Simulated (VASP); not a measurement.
# CuSe2O5 with PBEsol: from relaxation to properties

What structure and properties does PBEsol give CuSe2O5, and how near are they to the measured ones? The steps: relaxing cell and atoms (PBEsol), single point with fields (PBEsol), band structure (PBEsol), density of states (PBEsol), volume scan with PBEsol and fit for PBEsol. The start is a cell from a database of measured crystal structures.

Main program and level: VASP 6.6.1; PBEsol, no spin polarisation; plane waves and PAW (Cu, Se, O).

Experimental background.

For CuSe2O5, monoclinic C2/c (crystals grown by chemical vapour transport with TeCl4), “Electronic structure and magnetic properties of the spin-1/2 Heisenberg system CuSe2O5” (2009, arxiv:0907.4874) gives, by powder X-ray diffraction: lattice constant a (a, monoclinic cell) 12.272 Å; lattice constant b (b, monoclinic cell) 4.856 Å; lattice constant c (c, monoclinic cell, along the chains) 7.975 Å.

### Step 1. The structure

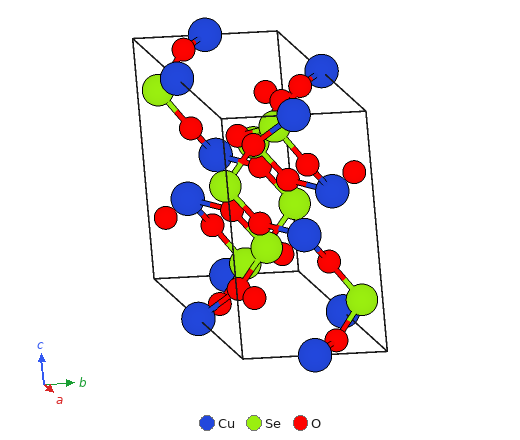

The starting structure, seen slightly off an axis (copper blue, selenium green, oxygen red). This picture shows the conventional cell, with its axes. Bonds to atoms that aren't drawn are left out. Some periodic images of atoms are drawn too.

### Step 2. Relaxing cell and atoms (PBEsol)

Properties are meant for the cell that this level of theory prefers, so cell and atoms are relaxed first (ISIF = 3) until forces and stress are small; EDIFFG sets the threshold. PBEsol restores the gradient expansion of exchange and is tuned for the cells of solids.

INCAR reads:

```
SYSTEM = CuSe2O5
PREC = Accurate
ENCUT = 520
EDIFF = 1E-06
NELM = 100
ISMEAR = 0
SIGMA = 0.05
LREAL = .FALSE.
ALGO = Normal
GGA = PS
NBANDS = 69
LASPH = .TRUE.
LORBIT = 11
LWAVE = .FALSE.
LCHARG = .FALSE.
KPAR = 8
IBRION = 2
NSW = 60
ISIF = 3
EDIFFG = -0.01
```

POSCAR reads:

```
CuSe2O5
1.0
    6.1934500000     -2.4349500000      0.0000000000
    6.1934500000      2.4349500000      0.0000000000
   -2.9876642322      0.0000000000      7.4122284993
Cu Se O
2 4 10
Direct
    0.5000000000      0.5000000000      0.5000000000
    0.5000000000      0.5000000000      0.0000000000
    0.0754000000      0.2044000000      0.8298300000
    0.7956000000      0.9246000000      0.6701700000
    0.9246000000      0.7956000000      0.1701700000
    0.2044000000      0.0754000000      0.3298300000
    0.1180000000      0.8820000000      0.7500000000
    0.8820000000      0.1180000000      0.2500000000
    0.8503000000      0.4009000000      0.6593000000
    0.5991000000      0.1497000000      0.8407000000
    0.1497000000      0.5991000000      0.3407000000
    0.4009000000      0.8503000000      0.1593000000
    0.8537000000      0.3987000000      0.9874000000
    0.6013000000      0.1463000000      0.5126000000
    0.1463000000      0.6013000000      0.0126000000
    0.3987000000      0.8537000000      0.4874000000
```

KPOINTS reads:

```
Automatic mesh
0
Gamma
5 5 3
0 0 0
```

Potentials, in the order of the species: Cu, Se and O (PBE family, release 64).

Launch:

```sh
$ mpirun -np 8 vasp_std
```

The program printed:

```text
[banner, memory and clock lines left out]
running    8 mpi-ranks, on    1 nodes
 distrk:  each k-point on    1 cores,    8 groups
 distr:  one band on    1 cores,    1 groups

 POSCAR found type information on POSCAR CuSeO
 POSCAR found :  3 types and      16 ions
|                                                                             |
|           W    W    AA    RRRRR   N    N  II  N    N   GGGG   !!!           |
|           W    W   A  A   R    R  NN   N  II  NN   N  G    G  !!!           |
|           W    W  A    A  R    R  N N  N  II  N N  N  G       !!!           |
|           W WW W  AAAAAA  RRRRR   N  N N  II  N  N N  G  GGG   !            |
|           WW  WW  A    A  R   R   N   NN  II  N   NN  G    G                |
|           W    W  A    A  R    R  N    N  II  N    N   GGGG   !!!           |
|                                                                             |
|     For optimal performance we recommend to set                             |
|       NCORE = 2 up to number-of-cores-per-socket                            |
|     NCORE specifies how many cores store one orbital (NPAR=cpu/NCORE).      |
|     This setting can greatly improve the performance of VASP for DFT.       |
|     The default, NCORE=1 might be grossly inefficient on modern             |
|     multi-core architectures or massively parallel machines. Do your        |
|     Unfortunately you need to use the default for GW and RPA                |
|     calculations (for HF NCORE is supported but not extensively tested      |
|     yet).                                                                   |
|                                                                             |

|                                                                             |
|               ----> ADVICE to this user running VASP <----                  |
|                                                                             |
|     You enforced a specific xc type in the INCAR file but a different       |
|     [... a line on the potential file left out ...]
|     I HOPE YOU KNOW WHAT YOU ARE DOING!                                     |
|                                                                             |

 LDA part: xc-table for (Slater+PW92), standard interpolation
 POSCAR, INCAR and KPOINTS ok, starting setup
 FFT: planning ... GRIDC
 FFT: planning ... GRID_SOFT
 FFT: planning ... GRID
 WAVECAR not read
 entering main loop
       N       E                     dE             d eps       ncg     rms          rms(c)
DAV:   1     0.134176435900E+04    0.13418E+04   -0.47500E+04  3312   0.166E+03
DAV:   2     0.128755855489E+03   -0.12130E+04   -0.11193E+04  3742   0.451E+02
DAV:   3    -0.893557068085E+02   -0.21811E+03   -0.20987E+03  4235   0.205E+02
DAV:   4    -0.105141724133E+03   -0.15786E+02   -0.15555E+02  5240   0.590E+01
DAV:   5    -0.105409957969E+03   -0.26823E+00   -0.26526E+00  4592   0.772E+00    0.371E+01
DAV:   6    -0.913029329841E+02    0.14107E+02   -0.99775E+01  5024   0.953E+01    0.199E+01
DAV:   7    -0.875796516630E+02    0.37233E+01   -0.26225E+01  4704   0.143E+02    0.112E+01
DAV:   8    -0.874091512115E+02    0.17050E+00   -0.76962E+00  5304   0.284E+01    0.663E+00
DAV:   9    -0.873802979527E+02    0.28853E-01   -0.66065E-01  5080   0.709E+00    0.818E-01
DAV:  10    -0.873768598957E+02    0.34381E-02   -0.29155E-02  5504   0.251E+00    0.391E-01
DAV:  11    -0.873770355967E+02   -0.17570E-03   -0.94249E-03  4616   0.523E-01    0.211E-01
DAV:  12    -0.873770462618E+02   -0.10665E-04   -0.12601E-03  4856   0.309E-01    0.775E-02
DAV:  13    -0.873771560022E+02   -0.10974E-03   -0.32060E-04  5016   0.189E-01    0.232E-02
DAV:  14    -0.873771761217E+02   -0.20119E-04   -0.70568E-05  4856   0.713E-02    0.114E-02
DAV:  15    -0.873771816223E+02   -0.55007E-05   -0.15495E-05  5128   0.403E-02    0.671E-03
DAV:  16    -0.873771828746E+02   -0.12523E-05   -0.19166E-06  2848   0.227E-02    0.386E-03
DAV:  17    -0.873771830869E+02   -0.21230E-06   -0.14426E-06  2320   0.103E-02
   1 F= -.87377183E+02 E0= -.87376404E+02  d E =-.873772E+02
 curvature:   0.00 expect dE= 0.000E+00 dE for cont linesearch  0.000E+00
 trial: gam= 0.00000 g(F)=  0.494E+00 g(S)=  0.241E+00 ort = 0.000E+00 (trialstep = 0.100E+01)
 search vector abs. value=  0.736E+00
 bond charge predicted
       N       E                     dE             d eps       ncg     rms          rms(c)
DAV:   1    -0.873161551007E+02    0.61028E-01   -0.14013E+02  4232   0.730E+01    0.953E+00
DAV:   2    -0.873440262922E+02   -0.27871E-01   -0.95762E+00  4840   0.629E+01    0.526E+00
DAV:   3    -0.870148577451E+02    0.32917E+00   -0.21224E+00  4952   0.307E+01    0.341E+00
DAV:   4    -0.869165387696E+02    0.98319E-01   -0.51026E-01  5240   0.126E+01    0.802E-01
DAV:   5    -0.869133056246E+02    0.32331E-02   -0.67826E-02  4923   0.154E+00    0.256E-01
DAV:   6    -0.869124845945E+02    0.82103E-03   -0.37211E-03  4563   0.411E-01    0.109E-01
DAV:   7    -0.869124751728E+02    0.94217E-05   -0.95379E-04  5072   0.224E-01    0.652E-02
DAV:   8    -0.869124592992E+02    0.15874E-04   -0.18154E-04  4240   0.744E-02    0.287E-02
DAV:   9    -0.869124661471E+02   -0.68478E-05   -0.52503E-05  5022   0.534E-02    0.746E-03
DAV:  10    -0.869124670860E+02   -0.93888E-06   -0.60685E-06  3608   0.148E-02
   2 F= -.86912467E+02 E0= -.86910403E+02  d E =0.464716E+00
[... from here on, the cycles between the ionic steps are left out ...]
   3 F= -.87476877E+02 E0= -.87475692E+02  d E =-.996940E-01
   4 F= -.87476974E+02 E0= -.87475800E+02  d E =-.997905E-01
   5 F= -.87513525E+02 E0= -.87512796E+02  d E =-.365516E-01
   6 F= -.87518665E+02 E0= -.87518120E+02  d E =-.416915E-01
   7 F= -.87526118E+02 E0= -.87525607E+02  d E =-.745252E-02
   8 F= -.87526503E+02 E0= -.87526002E+02  d E =-.783811E-02
   9 F= -.87531170E+02 E0= -.87530683E+02  d E =-.466675E-02
  10 F= -.87541676E+02 E0= -.87541230E+02  d E =-.151732E-01
  11 F= -.87546926E+02 E0= -.87546555E+02  d E =-.204232E-01
  12 F= -.87547593E+02 E0= -.87547205E+02  d E =-.210901E-01
  13 F= -.87551738E+02 E0= -.87551362E+02  d E =-.414446E-02
  14 F= -.87552912E+02 E0= -.87552547E+02  d E =-.531910E-02
  15 F= -.87556457E+02 E0= -.87556059E+02  d E =-.354427E-02
  16 F= -.87562616E+02 E0= -.87562108E+02  d E =-.970381E-02
  17 F= -.87563229E+02 E0= -.87562666E+02  d E =-.103169E-01
  18 F= -.87565469E+02 E0= -.87564894E+02  d E =-.223934E-02
  19 F= -.87570871E+02 E0= -.87570261E+02  d E =-.764196E-02
  20 F= -.87575551E+02 E0= -.87574866E+02  d E =-.123221E-01
  21 F= -.87575572E+02 E0= -.87574881E+02  d E =-.123423E-01
  22 F= -.87576619E+02 E0= -.87575918E+02  d E =-.104712E-02
  23 F= -.87578265E+02 E0= -.87577534E+02  d E =-.269308E-02
  24 F= -.87578325E+02 E0= -.87577589E+02  d E =-.275370E-02
  25 F= -.87578875E+02 E0= -.87578130E+02  d E =-.549701E-03
  26 F= -.87579024E+02 E0= -.87578271E+02  d E =-.698281E-03
  27 F= -.87579384E+02 E0= -.87578649E+02  d E =-.359943E-03
  28 F= -.87580086E+02 E0= -.87579402E+02  d E =-.106242E-02
  29 F= -.87579741E+02 E0= -.87579153E+02  d E =-.717387E-03
  30 F= -.87580230E+02 E0= -.87579581E+02  d E =-.120603E-02
  31 F= -.87580382E+02 E0= -.87579736E+02  d E =-.152175E-03
  32 F= -.87580788E+02 E0= -.87580150E+02  d E =-.557853E-03
  33 F= -.87581374E+02 E0= -.87580754E+02  d E =-.114418E-02
  34 F= -.87581633E+02 E0= -.87581048E+02  d E =-.140320E-02
  35 F= -.87581683E+02 E0= -.87581088E+02  d E =-.145289E-02
  36 F= -.87581809E+02 E0= -.87581217E+02  d E =-.126144E-03
  37 F= -.87582109E+02 E0= -.87581526E+02  d E =-.426354E-03
  38 F= -.87582363E+02 E0= -.87581799E+02  d E =-.680182E-03
  39 F= -.87582565E+02 E0= -.87582005E+02  d E =-.202424E-03
  40 F= -.87582871E+02 E0= -.87582323E+02  d E =-.508692E-03
  41 F= -.87582881E+02 E0= -.87582334E+02  d E =-.518194E-03
  42 F= -.87582865E+02 E0= -.87582322E+02  d E =-.502713E-03
  43 F= -.87582880E+02 E0= -.87582335E+02  d E =-.517561E-03
  44 F= -.87582882E+02 E0= -.87582336E+02  d E =-.518851E-03
  45 F= -.87582957E+02 E0= -.87582403E+02  d E =-.758736E-04
  46 F= -.87582960E+02 E0= -.87582404E+02  d E =-.780041E-04
  47 F= -.87582951E+02 E0= -.87582392E+02  d E =-.690940E-04
  48 F= -.87582957E+02 E0= -.87582400E+02  d E =-.755668E-04
  49 F= -.87582959E+02 E0= -.87582402E+02  d E =-.769772E-04
  50 F= -.87583033E+02 E0= -.87582478E+02  d E =-.743907E-04
  51 F= -.87583091E+02 E0= -.87582539E+02  d E =-.132374E-03
  52 F= -.87583097E+02 E0= -.87582544E+02  d E =-.137990E-03
  53 F= -.87583145E+02 E0= -.87582595E+02  d E =-.479822E-04
  54 F= -.87583145E+02 E0= -.87582595E+02  d E =-.489130E-04
  55 F= -.87583145E+02 E0= -.87582595E+02  d E =-.482737E-04
  56 F= -.87583145E+02 E0= -.87582595E+02  d E =-.484817E-04
 curvature:  -0.36 expect dE=-0.279E-04 dE for cont linesearch -0.590E-08
 trial: gam= 0.34813 g(F)=  0.583E-04 g(S)=  0.183E-04 ort =-0.283E-05 (trialstep = 0.597E+00)
 search vector abs. value=  0.134E-03
 bond charge predicted
       N       E                     dE             d eps       ncg     rms          rms(c)
DAV:   1    -0.875831401060E+02    0.50136E-05   -0.92757E-03  3312   0.436E-01    0.421E-02
DAV:   2    -0.875831622819E+02   -0.22176E-04   -0.37817E-04  4854   0.125E-01    0.175E-02
DAV:   3    -0.875831592999E+02    0.29820E-05   -0.23605E-05  5024   0.997E-02    0.135E-02
DAV:   4    -0.875831570737E+02    0.22262E-05   -0.75559E-06  3051   0.617E-02    0.507E-03
DAV:   5    -0.875831567159E+02    0.35780E-06   -0.14049E-06  2295   0.173E-02
  57 F= -.87583157E+02 E0= -.87582598E+02  d E =-.116869E-04
 trial-energy change:   -0.000012  1 .order   -0.000019   -0.000045    0.000007
 step:   0.4069(harm=  0.5177)  dis= 0.00025  next Energy=   -87.583158 (dE=-0.130E-04)
 reached required accuracy - stopping structural energy minimisation
```

Elapsed: 45 min, on 8 MPI ranks of AMD EPYC 7R43, shared host; peak memory 4.7 GiB.

Lines that name or quote the potential files are left out of all logs, and their timing lines are given in words.

From OUTCAR (step 2):

```text
ion  position               nearest neighbor table
   1  0.500  0.500  0.500-   9 1.94  11 1.94  14 1.95  16 1.95
   2  0.500  0.500  0.000-  10 1.94  12 1.94  13 1.95  15 1.95
   3  0.075  0.204  0.830-   9 1.66  13 1.67   7 1.84
   4  0.796  0.925  0.670-  10 1.66  14 1.67   7 1.84
   5  0.925  0.796  0.170-  11 1.66  15 1.67   8 1.84
   6  0.204  0.075  0.330-  12 1.66  16 1.67   8 1.84
   7  0.118  0.882  0.750-   3 1.84   4 1.84
   8  0.882  0.118  0.250-   5 1.84   6 1.84
   9  0.850  0.401  0.659-   3 1.66   1 1.94
  10  0.599  0.150  0.841-   4 1.66   2 1.94
  11  0.150  0.599  0.341-   5 1.66   1 1.94
  12  0.401  0.850  0.159-   6 1.66   2 1.94
  13  0.854  0.399  0.987-   3 1.67   2 1.95
  14  0.601  0.146  0.513-   4 1.67   1 1.95
  15  0.146  0.601  0.013-   5 1.67   2 1.95
  16  0.399  0.854  0.487-   6 1.67   1 1.95

  LATTYP: Found a base centered monoclinic cell.
 ALAT       =    12.3869000000
 B/A-ratio  =     0.3931492141
 C/A-ratio  =     0.6451735301
 COS(beta)  =    -0.3738458941

 Subroutine GETGRP returns: Found  4 space group operations
 (whereof  2 operations were pure point group operations)

The static configuration has the point symmetry S_2 .
 The point group associated with its full space group is C_2h.

 Found     24 irreducible k-points:

   k-points           NKPTS =     24   k-points in BZ     NKDIM =     24   number of bands    NBANDS=     69

   dimension x,y,z NGX =    50 NGY =   50 NGZ =   60
   dimension x,y,z NGXF=   100 NGYF=  100 NGZF=  120

   ENCUT  =  520.0 eV  38.22 Ry    6.18 a.u.  12.37 12.37 14.86*2*pi/ulx,y,z

   NELECT =     106.0000    total number of electrons

 k-points in reciprocal lattice and weights: Automatic mesh
   0.00000000  0.00000000  0.00000000       0.013
   0.20000000  0.00000000  0.00000000       0.053
   0.40000000  0.00000000  0.00000000       0.053
   0.20000000  0.20000000  0.00000000       0.027
   0.40000000  0.20000000  0.00000000       0.053
  -0.40000000  0.20000000  0.00000000       0.053
  -0.20000000  0.20000000  0.00000000       0.027
   0.40000000  0.40000000  0.00000000       0.027
  -0.40000000  0.40000000  0.00000000       0.027
[...]
-0.20000000 -0.40000000  0.33333333       0.053
  -0.20000000 -0.20000000  0.33333333       0.027

 average (electrostatic) potential at core
       1 -67.6768       2 -67.6768       3 -57.9341       4 -57.9341       5 -57.9341
       6 -57.9341       7 -73.2983       8 -73.2983       9 -72.6263      10 -72.6263
      11 -72.6263      12 -72.6263      13 -72.6542      14 -72.6542      15 -72.6542
      16 -72.6542

 E-fermi :   3.0062

 k-point     1 :       0.0000    0.0000    0.0000
  band No.  band energies     occupation
    ...
     49       1.5190      2.00000
     50       1.5568      2.00000
     51       1.7565      2.00000
     52       1.8734      2.00000
     53       2.6744      2.00000
     54       3.0827      0.03033
     55       5.1171      0.00000
     56       6.1002      0.00000
     57       6.5382      0.00000
     58       6.6329      0.00000
    ...

 k-point     2 :       0.2000    0.0000    0.0000
  band No.  band energies     occupation
    ...
     49       1.5329      2.00000
     50       1.6747      2.00000
     51       1.7296      2.00000
     52       1.8091      2.00000
     53       2.6332      2.00000
     54       3.2354      0.00000
     55       5.0930      0.00000
     56       5.9506      0.00000
     57       6.4640      0.00000
     58       6.6524      0.00000
    ...

 k-point     3 :       0.4000    0.0000    0.0000
  band No.  band energies     occupation
    ...
     49       1.5718      2.00000
     50       1.6142      2.00000
     51       1.6227      2.00000
     52       1.9417      2.00000
     53       2.5967      2.00000
     54       3.4106      0.00000
     55       5.1011      0.00000
     56       5.6811      0.00000
     57       6.5202      0.00000
     58       6.9026      0.00000
    ...

  Total       -0.0117640      0.0052893     -0.0188622      0.0000000      0.0000000      0.0342843
  in kB       -0.0849666      0.0382024     -0.1362337      0.0000000      0.0000000      0.2476210
  external PRESSURE =      -0.0609993 kB  Pullay stress =       0.0000000 kB

  energy-cutoff  :      520.00
  volume of cell :      221.83
      direct lattice vectors                 reciprocal lattice vectors
     6.015979335 -2.568077469  0.036025781     0.082913821 -0.194698176  0.033092029
     6.015979335  2.568077469  0.036025781     0.082913821  0.194698176  0.033092029
    -2.858466806  0.000000000  7.162039172    -0.000834130  0.000000000  0.139292127

 POSITION                                       TOTAL-FORCE (eV/Angst)
 -----------------------------------------------------------------------------------
      4.58675      0.00000      3.61705         0.000000     -0.000000      0.000000
      6.01598      0.00000      0.03603         0.000000     -0.000000     -0.000000
     -0.64791      0.37994      5.95294         0.007543      0.004810     -0.001067
      8.39217      0.37994      4.86217        -0.007543      0.004810      0.001067
      9.82140     -0.37994      1.28115        -0.007543     -0.004810      0.001067
      0.78132     -0.37994      2.37192         0.007543     -0.004810     -0.001067
      3.87213      2.04242      5.40756         0.000000      0.002628      0.000000
      5.30136     -2.04242      1.82654         0.000000     -0.002628     -0.000000
      5.69119     -1.15890      4.68680         0.000855     -0.004895      0.000836
      2.05307     -1.15890      6.12831        -0.000855     -0.004895     -0.000836
      3.48231      1.15890      2.54729        -0.000855      0.004895     -0.000836
      7.12042      1.15890      1.10578         0.000855      0.004895      0.000836
      4.69214     -1.17607      7.18823         0.002299      0.000792     -0.004085
      3.05212     -1.17607      3.62688        -0.002299      0.000792      0.004085
      4.48135      1.17607      0.04586        -0.002299     -0.000792      0.004085
      6.12137      1.17607      3.60721         0.002299     -0.000792     -0.004085
 -----------------------------------------------------------------------------------
    total drift:                               -0.000000      0.000000      0.000000

  FREE ENERGIE OF THE ION-ELECTRON SYSTEM (eV)
  ---------------------------------------------------
  free  energy   TOTEN  =       -87.5831567159 eV

  energy  without entropy=      -87.5820384234  energy(sigma->0) =      -87.58259757

 reached required accuracy - stopping structural energy minimisation

 total charge
# of ion       s       p       d       tot
------------------------------------------
    1        0.347   0.371   9.151   9.869
    2        0.347   0.371   9.151   9.869
    3        1.516   1.954   0.342   3.812
    4        1.516   1.954   0.342   3.812
    5        1.516   1.954   0.342   3.812
    6        1.516   1.954   0.342   3.812
    7        1.592   3.394   0.000   4.986
    8        1.592   3.394   0.000   4.986
    9        1.581   3.423   0.000   5.004
   10        1.581   3.423   0.000   5.004
   11        1.581   3.423   0.000   5.004
   12        1.581   3.423   0.000   5.004
   13        1.580   3.420   0.000   5.000
   14        1.580   3.420   0.000   5.000
   15        1.580   3.420   0.000   5.000
   16        1.580   3.420   0.000   5.000
--------------------------------------------------
tot         22.586  42.718  19.670  84.974

[... 3 further parts left out ...]
```

This run has no spin polarisation, although Cu can carry a moment. This mesh shows a gap, but another run on the same cell finds none, so it misses the points where the bands meet. The PAW data sets were made with PBE, which is usual practice but a small mismatch for other functionals. The run keeps the 4 symmetry operations of its start, so it cannot find a distortion of lower symmetry.

[end of part 1 of 5]

[Lines on the potential files, build, host, timing and source positions are cut from VASP's logs without a mark.]

[Logs are printed without paths, hosts, clocks, repeated set-up lines and the standing remarks that a program may print on its own settings, such as how far it seeks lower states.]

[Hosts, paths, dates, database ids (printed as entryN), source tags and the programs' standing remarks are cut or masked in the printed files.]

[A measured line is paired with the nearest computed mode of its activity, which favours agreement.]

[In band tables of VASP the shares of atoms and orbitals are scaled to a sum of 1 inside the atoms' spheres.]
